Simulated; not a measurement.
BeS (F-43m): refractive index against wavelength

The refractive index of BeS (F-43m) below the direct gap (5.65 eV on the mesh) is read from one computed spectrum, n = √(Re ε).

The structure is cubic, space group F-43m (No. 216). Conventional cell: a = 4.850 Å, b = 4.850 Å, c = 4.850 Å, α = 90.00°, β = 90.00°, γ = 90.00°. S on site c is surrounded by 4 Be at 2.10 Å. Be on site a is surrounded by 4 S at 2.10 Å.

Method: PBE, independent particles, k-mesh 11×11×11 with interpolation inside its cells, Gaussian parameter 0.15 eV.

Launch of the response step: `dft run input.yaml --threads 2 --pin off --max-ram 5120MiB --backend cpu --events-out ev --progress --plain --runs-dir out`. The run took 9 s, on 2 threads of Arm Neoverse V1, with other jobs on the host.

| wavelength (nm) | photon energy E (eV) | n |
| --- | --- | --- |
| 700 | 1.771 | 2.4514 |
| 633 | 1.959 | 2.4655 |
| 532 | 2.331 | 2.4989 |
| 450 | 2.755 | 2.5475 |
| 405 | 3.061 | 2.5910 |
| 365 | 3.397 | 2.6487 |
| 308 | 4.025 | ? |

In the single-oscillator model n² − 1 = E₀E_d/(E₀² − E²), so 1/(n² − 1) = E₀/E_d − E²/(E₀E_d) is linear in E².

Working, on the rows shown:

| x = E² (eV²) | y = 1/(n² − 1) |
| --- | --- |
| 3.13716 | 0.199626 |
| 3.83641 | 0.196901 |
| 5.43137 | 0.190676 |
| 7.59115 | 0.182157 |
| 9.37179 | 0.175031 |
| 11.5384 | 0.166234 |

Means: x̄ = 6.8177, ȳ = 0.1851. Σ(x − x̄)(y − ȳ) = -0.2134, Σ(x − x̄)² = 53.76. Slope = -0.2134 / 53.76 = -0.00397; intercept = ȳ − slope · x̄ = 0.21217. Turned back into n, the line misses the rows shown by at most 0.00089.

What does the fit predict for the withheld row, and how well does it do?

At x = 16.204 the line gives y = 0.14784, that is 2.7864. The run gave 2.7958, so the extrapolation is off by 0.0094, 3 % of the range in the table.

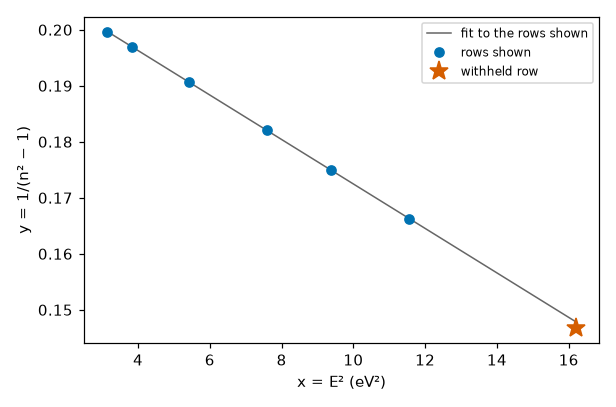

Refitted with all rows, the slope is -0.004041 and the intercept 0.21258. These give E₀ = √(intercept/−slope) = 7.25 eV and E_d = E₀/intercept = 34.1 eV; E₀ is 1.3 times the direct gap. The electronic limit at long wavelengths, without lattice vibrations, is n = √(1 + 1/intercept) = 2.388. The cell comes from an older database entry, whose edges can be off by a per cent or so. Excitons are left out and so are local fields; PBE gaps are as a rule too small.
